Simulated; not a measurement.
# Single-point calculation, with input and output: Li₃Pb

System: Li₃Pb (Fm-3m, 4 atoms in the cell).
Method: DFT PBEsol, spin-orbit coupling, plane waves, PAW.

The structure derives from an entry of the Crystallography Open Database. It belongs to a series of runs on one base structure; here: bulk with spin-orbit coupling. Figures and captions count atoms from 1; the log counts them from 0 in places.

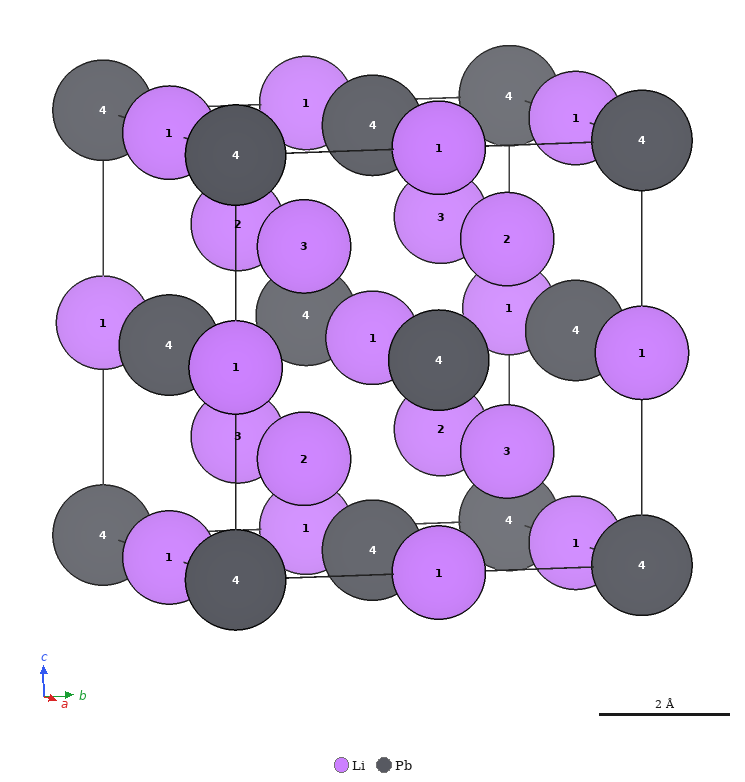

**Figure 1.** The structure as given in the input (spheres-only view of the cell 4 times as large as that of the calculation, set on its symmetry axes, seen slightly off an axis; atoms are numbered from 1 in the order of the input).

Input
```yaml
crystal:
  lattice:
    - [4.6781213806, 0.0, 0.0]
    - [0.0, 6.6158627029, 1.0e-10]
    - [2.3390606903, 3.3079313514, 2.3390606903]
  atoms:
    - { symbol: Li, position: [0.0, 0.5, 0.0] }
    - { symbol: Li, position: [0.5, 0.25, 0.0] }
    - { symbol: Li, position: [0.5, 0.75, 0.0] }
    - { symbol: Pb, position: [0.0, 0.0, 0.0] }
basis:
  ecutwfc: 420
kpoints:
  mp_grid: { grid: [8, 5, 15] }
hamiltonian:
  xc: pbesol
scf:
  occupations: { method: gaussian, width: 0.1 }
output:
  forces: true
  stress: true
  eigenvalues: true
magnetization:
  noncollinear: true
  spin_orbit: true
```

Hardware: 4 threads of Intel Xeon (Sapphire Rapids), 16 GiB of memory available, shared host.

Run as:
```bash
dft run input.yaml --threads 4 --pin off --max-ram 10240MiB --backend cpu --events-out ev --progress --plain --runs-dir out
```

Log
```
Warning: crystal.symmetry: narrowed to the stabiliser of the k-point mesh — unitary ops 48 → 4, anti-unitary 48 → 4; excluded 88 operations that carry a point of the 8×5×15 mesh (shift [0, 0, 0]) off the mesh (the run samples exactly the mesh kpoints.mp_grid names, as under crystal.symmetry.detect: false, and its converged state has the mesh's symmetry, not the crystal's; ε∞, the Born charges and the force constants of a linear response (`dielectric:` by the response, `phonons.method: dfpt`) are averaged over those of the crystal's operations that the state keeps within a tolerance, where `mesh_tensors`, `unaveraged_element` or `gamma_mean_max_change_ev_ang2` stands beside them; a row that `dielectric.field_direction` solves alone is averaged likewise, with nothing beside; a Γ-centred mesh of equal divisions is mapped onto itself by every operation and keeps the whole group, as does a half-shifted one under kpoints.further_shifts: images)
Engine: dft, x86_64-unknown-linux-gnu
Pseudopotentials: kind: paw_fr
Pseudopotential: Li, paw_fr, valence charge 3, recommended cutoff 420 eV (normal), Li.paw#standard-fr
Pseudopotential: Pb, paw_fr, valence charge 14, recommended cutoff 420 eV (normal), Pb.paw#standard-fr
Functional definition: PBEsol
  exchange = pbesol_x
  correlation = pbesol_c
non-collinear run that drives no moment, with spin-orbit: no starting moment large enough to seed its density (crystal.atoms[].spin), no starting occupations that ask for one, no magnetisation constraint and no magnetic field, so the semilocal B_xc is pinned to zero
Crystal: 4 atoms, lattice volume = 72.393 Å³
Basis set: ecut = 420 eV, 1411 PW (Γ), exchange–correlation on 64×90×64 points (8 copies of the dense FFT grid, shifted against one another)
Bands: 32, of which v1, the nominal top of the filled ones, is band 23 counted from 1 (22 counted from 0)
Symmetry: 4 space group operations + 4 with time reversal
k-points: 183 of 600
Projection manifold: j_resolved (fully-relativistic pseudo-atomic orbitals)
Non-local potential: Li, projectors of the file, l = 0: 3, l = 1: 4, l = 2: 2
Non-local potential: Pb, projectors of the file, l = 0: 2, l = 1: 4, l = 2: 4, l = 3: 4
PAW form: soft (Blöchl's): semilocal exchange-correlation on the pseudo side does not see the compensation charge
PAW frozen core: Pb, regenerated for the run's functional, and the local potential with it (the file was generated under x = pbe(κ = 0.804, μ = 0.2195149727645171), c = pbe(β = 0.06672455060314922))
PAW one-centre angular grid: Li, 110 points (default); XC on 64 Gauss nodes
PAW one-centre angular grid: Pb, 590 points (default); XC on 96 Gauss nodes
Initial density: superposition of atomic densities (chi_scale 0.1, normalization cell, long waves kept (reshape's long-wave potential 0.00 eV rms))
Initial wavefunctions: pseudopotential atomic-orbital guess
Functional: x = pbesol(κ = 0.804, μ = 0.12345679012345678), c = pbesol(β = 0.046)
SCF iter   1: F=—  HF=-12403.866129 eV  |F-HF|=—  |Δ(HF+E_count)|=         —  Δρ=3.46e-2  dr2=1.58e0  dr2_m=0.00e0 (ungated)  ethr=3.10e-3  |M|=0.00e0 ∫|m|=0.00e0 μB  |m|>n=0.0e0 m-floor=0.0e0 τ_xc=0.0e0  β_m=0.30  ⟨swp⟩=11.8  Hψ=19512  notcnv=0
preconditioner: auto → Kerker (q_TF=auto, 2.254 Å⁻¹)  [metal: Δε(μ)=0.022 eV  Ē_g=13.241 eV  σ=0.100 eV  W_gap=0.12  n_scr=14 (ndim 8)  ℏωp=18.0 eV  f_vac=0.000  D(μ)=1.40/eV (n_scr^D=8)]
spin=Noncollinear: Kerker preconditioning applied to the charge; magnetization (m_x, m_y, m_z) channels mix plain (no charge-response kernel on spin).
SCF iter   2: F=—  HF=-12403.510451 eV  |F-HF|=—  |Δ(HF+E_count)|=   3.56e-1  Δρ=2.48e-2  dr2=8.06e-1  dr2_m=0.00e0 (ungated)  ethr=3.10e-3  |M|=0.00e0 ∫|m|=0.00e0 μB  |m|>n=0.0e0 m-floor=0.0e0 τ_xc=0.0e0  β_m=0.63  ⟨swp⟩=2.3  Hψ=4231  notcnv=0  defer=586
SCF iter   3: F=—  HF=-12403.221659 eV  |F-HF|=—  |Δ(HF+E_count)|=   2.89e-1  Δρ=5.56e-3  dr2=1.49e-2  dr2_m=0.00e0 (ungated)  ethr=3.10e-3  |M|=0.00e0 ∫|m|=0.00e0 μB  |m|>n=0.0e0 m-floor=0.0e0 τ_xc=0.0e0  β_m=0.82  ⟨swp⟩=2.9  Hψ=5076  notcnv=0  defer=586
SCF iter   4: F=—  HF=-12403.218967 eV  |F-HF|=—  |Δ(HF+E_count)|=   2.69e-3  Δρ=7.83e-4  dr2=7.91e-4  dr2_m=0.00e0 (ungated)  ethr=6.46e-5  |M|=0.00e0 ∫|m|=0.00e0 μB  |m|>n=0.0e0 m-floor=0.0e0 τ_xc=0.0e0  β_m=0.91  ⟨swp⟩=2.0  Hψ=5126  notcnv=0  defer=578
SCF iter   5: F=—  HF=-12403.218759 eV  |F-HF|=—  |Δ(HF+E_count)|=   2.07e-4  Δρ=2.96e-4  dr2=1.06e-4  dr2_m=0.00e0 (ungated)  ethr=3.44e-6  |M|=0.00e0 ∫|m|=0.00e0 μB  |m|>n=0.0e0 m-floor=0.0e0 τ_xc=0.0e0  β_m=0.95  ⟨swp⟩=3.0  Hψ=4260  notcnv=0  defer=578
SCF iter   6: F=—  HF=-12403.218738 eV  |F-HF|=—  |Δ(HF+E_count)|=   2.11e-5  Δρ=6.52e-5  dr2=4.06e-6  dr2_m=0.00e0 (ungated)  ethr=4.59e-7  |M|=0.00e0 ∫|m|=0.00e0 μB  |m|>n=0.0e0 m-floor=0.0e0 τ_xc=0.0e0  β_m=0.98  ⟨swp⟩=2.0  Hψ=3082  notcnv=0  defer=578
SCF iter   7: F=—  HF=-12403.218736 eV  |F-HF|=—  |Δ(HF+E_count)|=   2.18e-6  Δρ=2.04e-5  dr2=5.49e-7  dr2_m=0.00e0 (ungated)  ethr=1.76e-8  |M|=0.00e0 ∫|m|=0.00e0 μB  |m|>n=0.0e0 m-floor=0.0e0 τ_xc=0.0e0  β_m=0.99  ⟨swp⟩=2.0  Hψ=3193  notcnv=0  defer=578
SCF iter   8: F=-12403.218736 eV  HF=-12403.218736 eV  |F-HF|=1.94e-8  |Δ(HF+E_count)|=   1.53e-7  Δρ=7.39e-6  dr2=3.84e-8  dr2_m=0.00e0 (ungated)  ethr=4.35e-10  |M|=0.00e0 ∫|m|=0.00e0 μB  |m|>n=0.0e0 m-floor=0.0e0 τ_xc=0.0e0  ⟨swp⟩=12.9  Hψ=15086  notcnv=0
SCF 1 converged in 8 iterations: F = -12403.218736 eV  dr2 = 3.84e-8
  greatest PAW one-centre occupation: 1.000 electrons in one spin orbital (limit 2), on the Li atom at site 2 (counted from 0), in its partial waves of l = 0
SCF converged after 8 iterations
Magnetization: |M| = 0.0000 μB,  M = (+0.0000, +0.0000, +0.0000) μB
Absolute magnetization: 0.0000 μB (∫|m|)
  site 0: m = (+0.0000, +0.0000, +0.0000) μB, |m| = 0.0000 μB  (R = 1.18 Å)
  site 1: m = (+0.0000, +0.0000, +0.0000) μB, |m| = 0.0000 μB  (R = 1.18 Å)
  site 2: m = (+0.0000, +0.0000, +0.0000) μB, |m| = 0.0000 μB  (R = 1.18 Å)
  site 3: m = (+0.0000, +0.0000, +0.0000) μB, |m| = 0.0000 μB  (R = 1.18 Å)
Free energy (F): -12403.218736 eV
Harris-Foulkes:  -12403.218736 eV  (|F-HF|=1.94e-8)
Internal energy: -12403.210898 eV  (E = F + TS)
E sigma→0 (E₀):  -12403.214817 eV
Entropy (-TS):   -0.007838 eV (-1.959 meV/atom)
Fermi energy:    5.509838 eV
--- Per-component energies (eV) ---
  E_band       = -329.286645
  E_kinetic    = 359.206386
  E_local      = -1602.835762  (includes V_loc(G=0)·N_el)
  E_nonlocal   = 252.859481
  E_hartree    = 606.896048
  E_xc         = -250.307922
  E_vxc        = -173.788415  (∫ρ·V_xc dr)
  E_paw        = -10357.434833  (= ΣΔE_a)
  E_vpaw       = -378.528018  (= ΣTr[D̂ρ^β])
  E_aug_tail   = 0.000117  (compensation charges beyond the density's cutoff)
  E_ewald      = -1411.668956
  E_core_change = 0.074543  (= ΣΔE_core)
  E_smearing   = -0.007838  (= −TS)
  E_closure    = 0.000000  (closes the sum)
  Σ components = -12403.218736   (vs F -12403.218736, Δ=0.00e0)
--- Forces (eV/Å), atoms counted from 1 ---
  atom   1  Li     0.00000000     0.00000000     0.00000000
  atom   2  Li    -0.00000000     0.00112722     0.00000000
  atom   3  Li     0.00000000    -0.00112722    -0.00000000
  atom   4  Pb     0.00000000     0.00000000    -0.00000000
  max |Σ_I F_I| component: 2.17e-19 eV/Å
--- Stress (GPa, compression-positive) ---
       -0.281322       0.000000      -0.010822
        0.000000      -0.121919       0.000000
       -0.010822       0.000000      -0.230161
  P = ⅓ Tr σ = -0.2111 GPa (-2.111 kbar)
--- Band table (eV; the first three rows and the last of 183) ---
  k-point 0: bands = ["-40.3349", "-40.3349", "-39.8253", "-39.8253", "-39.8174", "-39.8174", "-11.9549", "-11.9549", "-11.9522", "-11.9522", "-9.4076", "-9.4076", "-9.3798", "-9.3798", "-9.3768", "-9.3768", "-3.2590", "-3.2590", "5.6907", "5.6907", "7.3782", "7.3782", "7.3815", "7.3815", "8.1620", "8.1620", "9.0909", "9.0909", "9.0933", "9.0933", "9.1903", "9.1903"]
  k-point 1: bands = ["-40.3349", "-40.3349", "-39.8251", "-39.8251", "-39.8176", "-39.8176", "-11.9543", "-11.9543", "-11.9514", "-11.9514", "-9.4057", "-9.4057", "-9.3796", "-9.3796", "-9.3757", "-9.3757", "-3.1929", "-3.1929", "5.2690", "5.2690", "6.4604", "6.4604", "7.1596", "7.1596", "8.5370", "8.5370", "9.2304", "9.2304", "9.6269", "9.6269", "10.0268", "10.0268"]
  k-point 2: bands = ["-40.3347", "-40.3347", "-39.8245", "-39.8245", "-39.8183", "-39.8183", "-11.9532", "-11.9532", "-11.9489", "-11.9489", "-9.4009", "-9.4009", "-9.3795", "-9.3795", "-9.3721", "-9.3721", "-3.0073", "-3.0073", "4.3127", "4.3127", "5.4571", "5.4571", "6.9194", "6.9194", "8.5863", "8.5863", "9.2844", "9.2844", "9.5537", "9.5537", "10.0928", "10.0928"]
  k-point 182: bands = ["-40.3342", "-40.3342", "-39.8220", "-39.8220", "-39.8212", "-39.8212", "-11.9464", "-11.9464", "-11.9440", "-11.9440", "-9.3863", "-9.3863", "-9.3728", "-9.3728", "-9.3657", "-9.3657", "-2.2362", "-2.2362", "2.8934", "2.8934", "3.6478", "3.6478", "4.1382", "4.1382", "8.3133", "8.3133", "10.2155", "10.2155", "10.6007", "10.6007", "11.9260", "11.9260"]
```

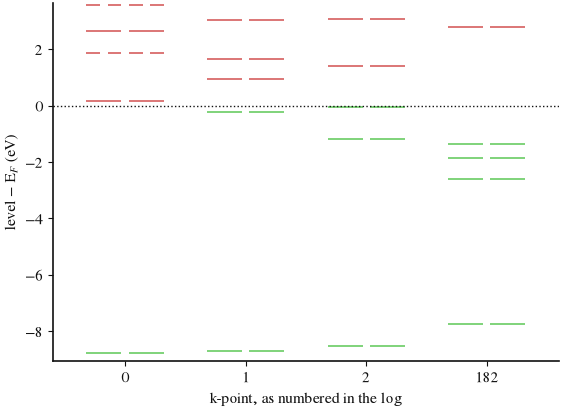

**Figure 2.** Kohn–Sham levels near the Fermi level (dotted) at the few k-points that the log prints; levels within 0.02 eV of each other stand side by side. The system is metallic on the full mesh.

Key numbers

```json
{"quantity": "outcome", "value": "converged"}
{"quantity": "space group (tolerance 0.01 Å)", "value": "Fm-3m (225)"}
{"quantity": "electrons treated", "value": "23"}
{"quantity": "free energy", "value": "−12403.2187 eV"}
{"quantity": "Fermi energy", "value": "5.510 eV"}
{"quantity": "gap on the k-point mesh", "value": "none (metallic)"}
{"quantity": "net moment of the cell", "value": "0.00 μB"}
{"quantity": "integrated absolute moment", "value": "0.00 μB"}
{"quantity": "pressure", "value": "−0.21 GPa"}
{"quantity": "largest force (length of the vector)", "value": "0.001 eV/Å"}
{"quantity": "wall time", "value": "11 s (CPU time 44 s)"}
{"quantity": "peak memory", "value": "1 GiB"}
```

Remarks

The program warns: the k-point mesh lowers the symmetry that the run can use.
